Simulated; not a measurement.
## Geometry relaxation, with input and output: LaNiSi2 (part 1 of 2)

- system: LaNiSi2 (8 atoms in the cell)
- method: DFT PBEsol, scalar-relativistic, plane waves, PAW, no spin polarisation

The structure derives from a Materials Project entry. Figures and captions count atoms from 1; the log counts them from 0 in places.

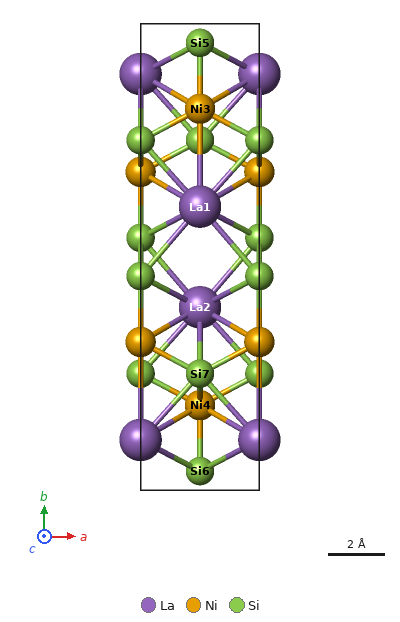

Fig. 1: The starting structure (ball-and-stick view of the cell 2 times as large as that of the calculation, set on its symmetry axes, along the c axis; atoms are numbered from 1 in the order of the input). An atom can appear more than once, as a periodic image.

## Summary

```json
{"quantity": "outcome", "value": "converged"}
{"quantity": "space group (tolerance 0.01 Å)", "value": "Cmcm (63)"}
{"quantity": "electrons treated", "value": "74"}
{"quantity": "free energy", "value": "−26425.4990 eV"}
{"quantity": "Fermi energy", "value": "12.584 eV"}
{"quantity": "gap on the k-point mesh", "value": "none (metallic)"}
{"quantity": "pressure", "value": "0.00 GPa"}
{"quantity": "final volume", "value": "139.96 Å³"}
{"quantity": "largest force (length of the vector) at the end", "value": "0.001 eV/Å"}
{"quantity": "final cell", "value": "a = 8.486 Å, b = 8.486 Å, c = 4.077 Å, α = 90.00°, β = 90.00°, γ = 151.53°"}
{"quantity": "hardware", "value": "8 threads of Arm Neoverse V1, 24 GiB of memory available, shared host"}
{"quantity": "wall time", "value": "55 s (CPU time 6.9 min)"}
{"quantity": "peak memory", "value": "1.1 GiB"}
```

## Remarks

The run has no spin polarisation, so a magnetic state may lie lower.

## Input file
```yaml
crystal:
  lattice:
    - [2.12192894, -8.33717076, 0.0]
    - [2.12192894, 8.33717076, 0.0]
    - [0.0, 0.0, 4.10343239]
  atoms:
    - { symbol: La, position: [0.89211631, 0.10788369, 0.75] }
    - { symbol: La, position: [0.10788369, 0.89211631, 0.25] }
    - { symbol: Ni, position: [0.68223298, 0.31776702, 0.75] }
    - { symbol: Ni, position: [0.31776702, 0.68223298, 0.25] }
    - { symbol: Si, position: [0.54103497, 0.45896503, 0.75] }
    - { symbol: Si, position: [0.45896503, 0.54103497, 0.25] }
    - { symbol: Si, position: [0.24990986, 0.75009014, 0.75] }
    - { symbol: Si, position: [0.75009014, 0.24990986, 0.25] }
basis:
  ecutwfc: 420
kpoints:
  mp_grid: { grid: [8, 8, 8] }
hamiltonian:
  xc: pbesol
scf:
  occupations: { method: gaussian, width: 0.05 }
output:
  forces: true
  stress: true
  eigenvalues: true
relax:
  adjacent_minimum: "off"
  f_tol: 0.005
  max_steps: 80
  cell: { stress_tol: 0.05 }
```

Command:
```bash
dft run input.yaml --threads 8 --pin off --max-ram 14336MiB --backend cpu --events-out ev --progress --plain --runs-dir out
```

## What the program printed
```
basis.fft_grid_basis auto: the FFT boxes are laid along the combinations [[1, 1, 0], [0, 1, 0], [0, 0, 1]] of the cell's own vectors, 4.244, 8.603 and 4.103 Å long. The dense box has 30×60×30 points. Along the cell's own vectors, as sized, it would have 60×60×30, 2.00 times as many. Of the 8 symmetry operations that the crystal satisfies within crystal.symmetry.tolerance (time reversal apart; of a slab, those that keep its plane) the dense box along the cell's own vectors carries 8, and the one as laid loses 4 of those. basis.fft_grid_basis: typed keeps the cell's own vectors: state it where this run's energies or levels are differenced outside the engine with another run's, or held beside a run that keeps those vectors.
Engine: dft, aarch64-unknown-linux-gnu
Pseudopotentials: kind: paw
Pseudopotential: La, paw, valence charge 11, recommended cutoff 420 eV (normal), La.paw
Pseudopotential: Ni, paw, valence charge 18, recommended cutoff 420 eV (normal), Ni.paw
Pseudopotential: Si, paw, valence charge 4, recommended cutoff 420 eV (normal), Si.paw
Functional definition: PBEsol
  exchange = pbesol_x
  correlation = pbesol_c
Crystal: 8 atoms, lattice volume = 145.187 Å³
Basis set: ecut = 420 eV, 2821 PW (Γ), FFT grids on a1+a2, a2, a3, exchange–correlation on 60×120×60 points (8 copies of the dense FFT grid, shifted against one another)
Bands: 45, of which v1, the nominal top of the filled ones, is band 37 counted from 1 (36 counted from 0)
Symmetry: 8 space group operations
Space group: Cmcm (ITA 63), of the structure as read, at distance tolerance 5.3e-5 Å
k-points: 105 of 512
Non-local potential: La, projectors of the file, l = 0: 3, l = 1: 2, l = 2: 2, l = 3: 3
Non-local potential: Ni, projectors of the file, l = 0: 3, l = 1: 2, l = 2: 3, l = 3: 1
Non-local potential: Si, projectors of the file, l = 0: 2, l = 1: 2, l = 2: 2
PAW form: soft (Blöchl's): semilocal exchange-correlation on the pseudo side does not see the compensation charge
PAW frozen core: La, regenerated for the run's functional, and the local potential with it (the file was generated under x = pbe(κ = 0.804, μ = 0.2195149727645171), c = pbe(β = 0.06672455060314922))
PAW frozen core: Ni, regenerated for the run's functional, and the local potential with it (the file was generated under x = pbe(κ = 0.804, μ = 0.2195149727645171), c = pbe(β = 0.06672455060314922))
PAW frozen core: Si, regenerated for the run's functional, and the local potential with it (the file was generated under x = pbe(κ = 0.804, μ = 0.2195149727645171), c = pbe(β = 0.06672455060314922))
PAW one-centre angular grid: La, 590 points (default); XC on 64 Gauss nodes
PAW one-centre angular grid: Ni, 590 points (default); XC on 64 Gauss nodes
PAW one-centre angular grid: Si, 110 points (default); XC on 64 Gauss nodes
Initial density: superposition of atomic densities (neutral atoms: chi_scale 0, normalization atom), corrected by the library's trained network
Initial wavefunctions: pseudopotential atomic-orbital guess
Functional: x = pbesol(κ = 0.804, μ = 0.12345679012345678), c = pbesol(β = 0.046)
SCF iter   1: F=—  HF=-26425.448387 eV  |F-HF|=—  |Δ(HF+E_count)|=         —  Δρ=1.00e-2  dr2=1.10e-1  ethr=1.77e-3  ⟨swp⟩=7.4  Hψ=20854  notcnv=0  defer=15
preconditioner: auto → Kerker (q_TF=auto, 2.438 Å⁻¹)  [metal: Δε(μ)=0.010 eV  Ē_g=7.890 eV  σ=0.050 eV  W_gap=0.11  n_scr=44 (ndim 8)  ℏωp=22.6 eV  f_vac=0.000  D(μ)=3.57/eV (n_scr^D=18)]
SCF iter   2: F=—  HF=-26425.432597 eV  |F-HF|=—  |Δ(HF+E_count)|=   1.58e-2  Δρ=2.30e-3  dr2=2.26e-2  ethr=1.48e-4  ⟨swp⟩=2.9  Hψ=9888  notcnv=0  defer=307
SCF iter   3: F=—  HF=-26425.429466 eV  |F-HF|=—  |Δ(HF+E_count)|=   3.13e-3  Δρ=1.11e-3  dr2=7.32e-3  ethr=3.05e-5  ⟨swp⟩=1.7  Hψ=5035  notcnv=0  defer=307
SCF iter   4: F=—  HF=-26425.428290 eV  |F-HF|=—  |Δ(HF+E_count)|=   1.18e-3  Δρ=5.03e-4  dr2=3.55e-4  ethr=9.89e-6  ⟨swp⟩=2.1  Hψ=6857  notcnv=0  defer=307
SCF iter   5: F=—  HF=-26425.428250 eV  |F-HF|=—  |Δ(HF+E_count)|=   3.92e-5  Δρ=1.47e-4  dr2=3.89e-5  ethr=4.80e-7  ⟨swp⟩=2.1  Hψ=7286  notcnv=0  defer=307
SCF iter   6: F=—  HF=-26425.428261 eV  |F-HF|=—  |Δ(HF+E_count)|=   1.11e-5  Δρ=3.01e-5  dr2=1.98e-6  ethr=5.26e-8  ⟨swp⟩=2.2  Hψ=7325  notcnv=0  defer=307
SCF iter   7: F=—  HF=-26425.428261 eV  |F-HF|=—  |Δ(HF+E_count)|=   4.05e-7  Δρ=2.16e-5  dr2=5.23e-7  ethr=2.68e-9  ⟨swp⟩=2.0  Hψ=7579  notcnv=0  defer=307
SCF iter   8: F=-26425.428261 eV  HF=-26425.428261 eV  |F-HF|=9.69e-9  |Δ(HF+E_count)|=   5.95e-8  Δρ=2.83e-6  dr2=1.37e-8  ethr=1.35e-10  ⟨swp⟩=11.7  Hψ=24675  notcnv=0
SCF 1 converged in 8 iterations: F = -26425.428261 eV  dr2 = 1.37e-8
  greatest PAW one-centre occupation: 1.001 electrons in one spin orbital (limit 2), on the Ni atom at site 3 (counted from 0), in its partial waves of l = 1
relax step   1: F+E_penalty+E_count = -26425.42826101 eV  Δ(F+E_penalty+E_count) = +0.000e0 eV  max|allowed force component| = 4.991e-2 eV/Å  Δτ_max = 0.0000 Å  P = -4.028 GPa  Ω = 145.187 Å³  (8 SCF iters, dr2 threshold 1.00e-7 eV, accepted)
Crystal: 8 atoms, lattice volume = 139.367 Å³
Basis set: ecut = 420 eV, 2717 PW (Γ), FFT grids on a1+a2, a2, a3, exchange–correlation on 60×120×60 points (8 copies of the dense FFT grid, shifted against one another)
Initial density: handed on by an earlier stage of this run
Initial wavefunctions: those handed on with the density
iter 1 solved again at ethr=3.72e-4 eV; its pass at ethr=3.10e-3 eV (dr2=2.76e-1 eV) is discarded
SCF iter   1: F=—  HF=-26425.521158 eV  |F-HF|=—  |Δ(HF+E_count)|=         —  Δρ=1.14e-2  dr2=2.86e-1  ethr=3.72e-4  ⟨swp⟩=1.6  Hψ=26627  notcnv=0
preconditioner: auto → Kerker (q_TF=auto, 2.455 Å⁻¹)  [metal: Δε(μ)=0.004 eV  Ē_g=8.005 eV  σ=0.050 eV  W_gap=0.05  n_scr=44 (ndim 8)  ℏωp=23.1 eV  f_vac=0.000  D(μ)=3.16/eV (n_scr^D=18)]
SCF iter   2: F=—  HF=-26425.502656 eV  |F-HF|=—  |Δ(HF+E_count)|=   1.85e-2  Δρ=2.37e-3  dr2=6.11e-2  ethr=3.72e-4  ⟨swp⟩=2.9  Hψ=5762  notcnv=0
SCF iter   3: F=—  HF=-26425.496869 eV  |F-HF|=—  |Δ(HF+E_count)|=   5.79e-3  Δρ=1.50e-3  dr2=1.76e-2  ethr=8.25e-5  ⟨swp⟩=1.9  Hψ=6364  notcnv=0
SCF iter   4: F=—  HF=-26425.495178 eV  |F-HF|=—  |Δ(HF+E_count)|=   1.69e-3  Δρ=6.70e-4  dr2=8.31e-4  ethr=2.37e-5  ⟨swp⟩=2.1  Hψ=7354  notcnv=0
SCF iter   5: F=—  HF=-26425.495049 eV  |F-HF|=—  |Δ(HF+E_count)|=   1.29e-4  Δρ=1.63e-4  dr2=3.88e-5  ethr=1.12e-6  ⟨swp⟩=2.1  Hψ=7820  notcnv=0
SCF iter   6: F=—  HF=-26425.495057 eV  |F-HF|=—  |Δ(HF+E_count)|=   8.08e-6  Δρ=4.58e-5  dr2=2.46e-6  ethr=5.24e-8  ⟨swp⟩=2.2  Hψ=7793  notcnv=0
SCF iter   7: F=-26425.495057 eV  HF=-26425.495057 eV  |F-HF|=8.86e-8  |Δ(HF+E_count)|=   4.30e-7  Δρ=9.63e-6  dr2=1.51e-7  ethr=1.08e-9  ⟨swp⟩=10.4  Hψ=26278  notcnv=0
SCF 2 converged in 7 iterations: F = -26425.495057 eV  dr2 = 1.51e-7
relax step   2: F+E_penalty+E_count = -26425.49505669 eV  Δ(F+E_penalty+E_count) = -6.680e-2 eV  max|allowed force component| = 1.152e-1 eV/Å  Δτ_max = 0.0173 Å  P = +0.415 GPa  Ω = 139.367 Å³  energy of the carried Pulay correction = +9.071e-4 eV  (7 SCF iters, dr2 threshold 8.00e-7 eV, accepted)
Crystal: 8 atoms, lattice volume = 139.996 Å³
Basis set: ecut = 420 eV, 2721 PW (Γ), FFT grids on a1+a2, a2, a3, exchange–correlation on 60×120×60 points (8 copies of the dense FFT grid, shifted against one another)
iter 1 solved again at ethr=4.49e-5 eV; its pass at ethr=3.10e-3 eV (dr2=3.32e-2 eV) is discarded
SCF iter   1: F=—  HF=-26425.502421 eV  |F-HF|=—  |Δ(HF+E_count)|=         —  Δρ=1.98e-3  dr2=3.30e-2  ethr=4.49e-5  ⟨swp⟩=2.1  Hψ=24155  notcnv=0
preconditioner: auto → Kerker (q_TF=auto, 2.453 Å⁻¹)  [metal: Δε(μ)=0.002 eV  Ē_g=8.042 eV  σ=0.050 eV  W_gap=0.02  n_scr=44 (ndim 8)  ℏωp=23.1 eV  f_vac=0.000  D(μ)=3.19/eV (n_scr^D=18)]
SCF iter   2: F=—  HF=-26425.500370 eV  |F-HF|=—  |Δ(HF+E_count)|=   2.05e-3  Δρ=9.39e-4  dr2=1.37e-2  ethr=4.46e-5  ⟨swp⟩=1.0  Hψ=4725  notcnv=0
SCF iter   3: F=—  HF=-26425.498830 eV  |F-HF|=—  |Δ(HF+E_count)|=   1.54e-3  Δρ=8.82e-4  dr2=1.28e-3  ethr=1.85e-5  ⟨swp⟩=2.2  Hψ=5899  notcnv=0
SCF iter   4: F=—  HF=-26425.498705 eV  |F-HF|=—  |Δ(HF+E_count)|=   1.25e-4  Δρ=1.97e-4  dr2=4.42e-5  ethr=1.73e-6  ⟨swp⟩=2.0  Hψ=6630  notcnv=0
SCF iter   5: F=—  HF=-26425.498707 eV  |F-HF|=—  |Δ(HF+E_count)|=   2.07e-6  Δρ=4.49e-5  dr2=3.10e-6  ethr=5.98e-8  ⟨swp⟩=2.1  Hψ=8081  notcnv=0
SCF iter   6: F=-26425.498706 eV  HF=-26425.498706 eV  |F-HF|=1.88e-7  |Δ(HF+E_count)|=   4.77e-7  Δρ=1.14e-5  dr2=2.99e-7  ethr=1.08e-9  ⟨swp⟩=9.5  Hψ=25578  notcnv=0
SCF 3 converged in 6 iterations: F = -26425.498706 eV  dr2 = 2.99e-7
relax step   3: F+E_penalty+E_count = -26425.49870618 eV  Δ(F+E_penalty+E_count) = -3.649e-3 eV  max|allowed force component| = 5.636e-2 eV/Å  Δτ_max = 0.0116 Å  P = -0.020 GPa  Ω = 139.996 Å³  energy of the carried Pulay correction = +8.072e-4 eV  (6 SCF iters, dr2 threshold 8.00e-7 eV, accepted)
Crystal: 8 atoms, lattice volume = 139.973 Å³
Basis set: ecut = 420 eV, 2725 PW (Γ), FFT grids on a1+a2, a2, a3, exchange–correlation on 60×120×60 points (8 copies of the dense FFT grid, shifted against one another)
iter 1 solved again at ethr=7.43e-6 eV; its pass at ethr=3.10e-3 eV (dr2=5.50e-3 eV) is discarded
SCF iter   1: F=—  HF=-26425.500245 eV  |F-HF|=—  |Δ(HF+E_count)|=         —  Δρ=1.12e-3  dr2=5.82e-3  ethr=7.43e-6  ⟨swp⟩=2.1  Hψ=25506  notcnv=0
preconditioner: auto → Kerker (q_TF=auto, 2.453 Å⁻¹)  [metal: Δε(μ)=0.013 eV  Ē_g=8.026 eV  σ=0.050 eV  W_gap=0.15  n_scr=44 (ndim 8)  ℏωp=23.1 eV  f_vac=0.000  D(μ)=3.00/eV (n_scr^D=18)]
SCF iter   2: F=—  HF=-26425.499857 eV  |F-HF|=—  |Δ(HF+E_count)|=   3.87e-4  Δρ=4.44e-4  dr2=2.03e-3  ethr=7.43e-6  ⟨swp⟩=1.0  Hψ=4725  notcnv=0
SCF iter   3: F=—  HF=-26425.499616 eV  |F-HF|=—  |Δ(HF+E_count)|=   2.41e-4  Δρ=5.36e-4  dr2=5.23e-4  ethr=2.75e-6  ⟨swp⟩=2.7  Hψ=7380  notcnv=0
SCF iter   4: F=—  HF=-26425.499560 eV  |F-HF|=—  |Δ(HF+E_count)|=   5.65e-5  Δρ=7.97e-5  dr2=1.33e-5  ethr=7.07e-7  ⟨swp⟩=2.2  Hψ=6603  notcnv=0
SCF iter   5: F=—  HF=-26425.499560 eV  |F-HF|=—  |Δ(HF+E_count)|=   3.17e-7  Δρ=1.82e-5  dr2=7.46e-7  ethr=1.79e-8  ⟨swp⟩=2.2  Hψ=7874  notcnv=0
SCF iter   6: F=-26425.499560 eV  HF=-26425.499560 eV  |F-HF|=1.18e-7  |Δ(HF+E_count)|=   1.41e-8  Δρ=9.11e-6  dr2=1.60e-7  ethr=2.68e-10  ⟨swp⟩=8.6  Hψ=25060  notcnv=0
SCF 4 converged in 6 iterations: F = -26425.499560 eV  dr2 = 1.60e-7
relax step   4: F+E_penalty+E_count = -26425.49956015 eV  Δ(F+E_penalty+E_count) = -8.540e-4 eV  max|allowed force component| = 1.204e-2 eV/Å  Δτ_max = 0.0069 Å  P = -0.014 GPa  Ω = 139.973 Å³  energy of the carried Pulay correction = +8.109e-4 eV  (6 SCF iters, dr2 threshold 1.99e-7 eV, accepted)
Crystal: 8 atoms, lattice volume = 139.959 Å³
Basis set: ecut = 420 eV, 2729 PW (Γ), FFT grids on a1+a2, a2, a3, exchange–correlation on 60×120×60 points (8 copies of the dense FFT grid, shifted against one another)
iter 1 solved again at ethr=8.82e-8 eV; its pass at ethr=3.10e-3 eV (dr2=6.53e-5 eV) is discarded
SCF iter   1: F=—  HF=-26425.499693 eV  |F-HF|=—  |Δ(HF+E_count)|=         —  Δρ=1.38e-4  dr2=7.13e-5  ethr=8.82e-8  ⟨swp⟩=2.7  Hψ=25651  notcnv=0
preconditioner: auto → Kerker (q_TF=auto, 2.453 Å⁻¹)  [metal: Δε(μ)=0.012 eV  Ē_g=8.032 eV  σ=0.050 eV  W_gap=0.13  n_scr=44 (ndim 8)  ℏωp=23.1 eV  f_vac=0.000  D(μ)=2.99/eV (n_scr^D=18)]
SCF iter   2: F=—  HF=-26425.499690 eV  |F-HF|=—  |Δ(HF+E_count)|=   3.30e-6  Δρ=8.31e-5  dr2=3.25e-5  ethr=8.82e-8  ⟨swp⟩=1.0  Hψ=4725  notcnv=0
SCF iter   3: F=—  HF=-26425.499684 eV  |F-HF|=—  |Δ(HF+E_count)|=   5.97e-6  Δρ=4.48e-5  dr2=2.41e-6  ethr=4.40e-8  ⟨swp⟩=2.4  Hψ=7542  notcnv=0
SCF iter   4: F=—  HF=-26425.499684 eV  |F-HF|=—  |Δ(HF+E_count)|=   3.98e-7  Δρ=1.10e-5  dr2=3.26e-7  ethr=3.26e-9  ⟨swp⟩=2.0  Hψ=7249  notcnv=0
iter 5 did not close the SCF: its close was put off for the readings that it lacked (scf_convergence_deferred on its scf_iter line)
SCF iter   5: F=-26425.499684 eV  HF=-26425.499684 eV  |F-HF|=6.48e-9  |Δ(HF+E_count)|=   4.08e-8  Δρ=2.79e-6  dr2=1.11e-8  ethr=4.40e-10  ⟨swp⟩=2.1  Hψ=6167  notcnv=0
SCF iter   6: F=-26425.499684 eV  HF=-26425.499684 eV  |F-HF|=6.04e-10  |Δ(HF+E_count)|=   1.81e-9  Δρ=7.43e-7  dr2=9.37e-10  ethr=1.50e-11  ⟨swp⟩=3.8  Hψ=19084  notcnv=0
SCF 5 converged in 6 iterations: F = -26425.499684 eV  dr2 = 9.37e-10
relax step   5: F+E_penalty+E_count = -26425.49968352 eV  Δ(F+E_penalty+E_count) = -1.234e-4 eV  max|allowed force component| = 5.079e-3 eV/Å  Δτ_max = 0.0007 Å  P = +0.003 GPa  Ω = 139.959 Å³  energy of the carried Pulay correction = +8.131e-4 eV  (6 SCF iters, dr2 threshold 7.26e-8 eV, accepted)
Crystal: 8 atoms, lattice volume = 139.964 Å³
iter 1 solved again at ethr=9.43e-9 eV; its pass at ethr=3.10e-3 eV (dr2=6.98e-6 eV) is discarded
SCF iter   1: F=—  HF=-26425.499684 eV  |F-HF|=—  |Δ(HF+E_count)|=         —  Δρ=3.05e-5  dr2=7.21e-6  ethr=9.43e-9  ⟨swp⟩=2.0  Hψ=22789  notcnv=0
preconditioner: auto → Kerker (q_TF=auto, 2.453 Å⁻¹)  [metal: Δε(μ)=0.011 eV  Ē_g=8.032 eV  σ=0.050 eV  W_gap=0.12  n_scr=44 (ndim 8)  ℏωp=23.1 eV  f_vac=0.000  D(μ)=3.00/eV (n_scr^D=18)]
SCF iter   2: F=—  HF=-26425.499686 eV  |F-HF|=—  |Δ(HF+E_count)|=   2.73e-6  Δρ=1.51e-5  dr2=3.04e-6  ethr=9.43e-9  ⟨swp⟩=1.0  Hψ=4725  notcnv=0
SCF iter   3: F=—  HF=-26425.499685 eV  |F-HF|=—  |Δ(HF+E_count)|=   9.45e-7  Δρ=1.50e-5  dr2=3.34e-7  ethr=4.11e-9  ⟨swp⟩=2.5  Hψ=6525  notcnv=0
SCF iter   4: F=—  HF=-26425.499685 eV  |F-HF|=—  |Δ(HF+E_count)|=   3.77e-8  Δρ=2.82e-6  dr2=1.20e-8  ethr=4.51e-10  ⟨swp⟩=2.0  Hψ=6269  notcnv=0
iter 5 did not close the SCF: its close was put off for the readings that it lacked (scf_convergence_deferred on its scf_iter line)
SCF iter   5: F=-26425.499685 eV  HF=-26425.499685 eV  |F-HF|=4.44e-10  |Δ(HF+E_count)|=   2.90e-9  Δρ=6.73e-7  dr2=7.25e-10  ethr=1.62e-11  ⟨swp⟩=2.0  Hψ=8472  notcnv=0
SCF iter   6: F=-26425.499685 eV  HF=-26425.499685 eV  |F-HF|=3.64e-11  |Δ(HF+E_count)|=  8.00e-11  Δρ=1.48e-7  dr2=5.46e-11  ethr=1.00e-12  ⟨swp⟩=3.0  Hψ=17720  notcnv=0
SCF 6 converged in 6 iterations: F = -26425.499685 eV  dr2 = 5.46e-11
```
